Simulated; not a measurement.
HoBi

```yaml
crystal:
  lattice:
    - [6.22800, 0.00000, 0.00000]
    - [0.00000, 6.22800, 0.00000]
    - [0.00000, 0.00000, 6.22800]
  atoms:
    - { symbol: Bi, position: [0.50000, 0.00000, 0.00000] }
    - { symbol: Bi, position: [0.00000, 0.50000, 0.00000] }
    - { symbol: Bi, position: [0.00000, 0.00000, 0.50000] }
    - { symbol: Bi, position: [0.50000, 0.50000, 0.50000] }
    - { symbol: Ho, position: [0.00000, 0.00000, 0.00000] }
    - { symbol: Ho, position: [0.50000, 0.50000, 0.00000] }
    - { symbol: Ho, position: [0.50000, 0.00000, 0.50000] }
    - { symbol: Ho, position: [0.00000, 0.50000, 0.50000] }
```

Space group Fm-3m; computed pressure about 3 GPa in this cell; the SCF solution may not be the lowest one; no Hubbard U on the f states and no spin–orbit coupling; spin-polarised.

Level of theory: Kohn-Sham DFT of a periodic cell, PBEsol0, built-in PAW.

Core electrons are frozen (PAW), and the valence fields are smoothed inside the atomic spheres.

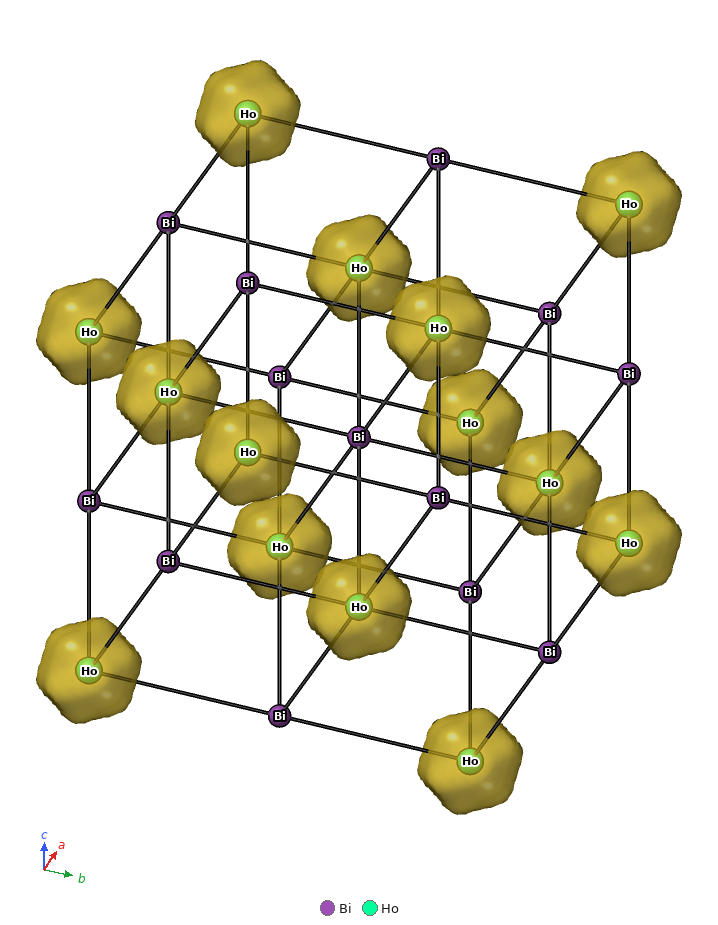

Figure 1. Isosurface of the spin density at +0.3 e/Å³ (yellow), seen at an oblique angle. Sticks mark near contacts.

### Which atoms carry the moments, and with what signs?

The spin density sits on Ho: +3.4 μB (×4) in one cell of 8 atoms: parallel moments, as they must be, since the calculation's own cell holds one magnetic site. The cell of the calculation (2 atoms) carries 3.5 μB of net spin moment.

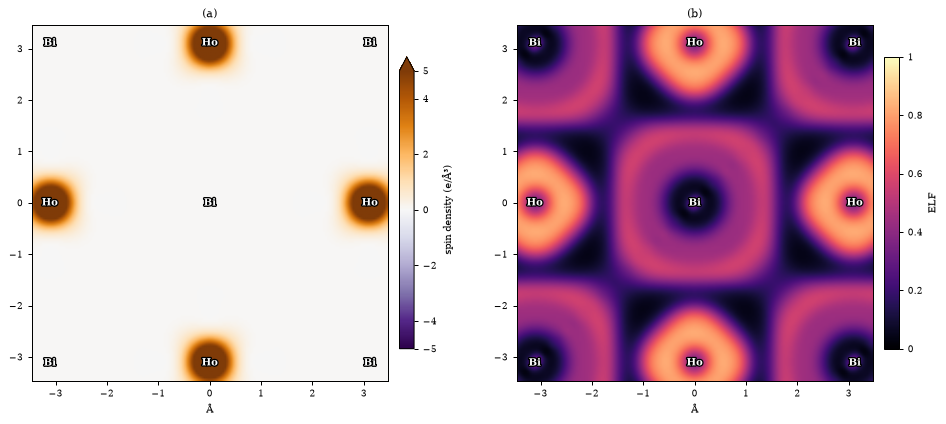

Figure 2. (a) spin density; (b) electron localisation function on the (010) plane of the conventional cell.

### Describe what can be read from this map.

Atoms in the plane: Bi and Ho. Ho–Bi (3.11 Å): the ELF peaks at about 0.55 in the valence shell of Bi, 1.3 Å from its nucleus, and drops to about 0.20 between the two atoms: no shared electron pair shows on this line. The features right at Ho lie inside the PAW spheres, where the map follows smoothed inner orbitals and isn't to be read closely.

The PBEsol0 single point behind this (2 atoms in its input) took 35 s of wall time on 2 threads of Arm Neoverse V2, with a peak memory of 0.94 GiB. The command was `dft run input.yaml --threads 2 --pin off --max-ram 5632MiB --backend cpu --events-out ev --progress --plain --runs-dir out`. The host was shared, and the program was a development build.
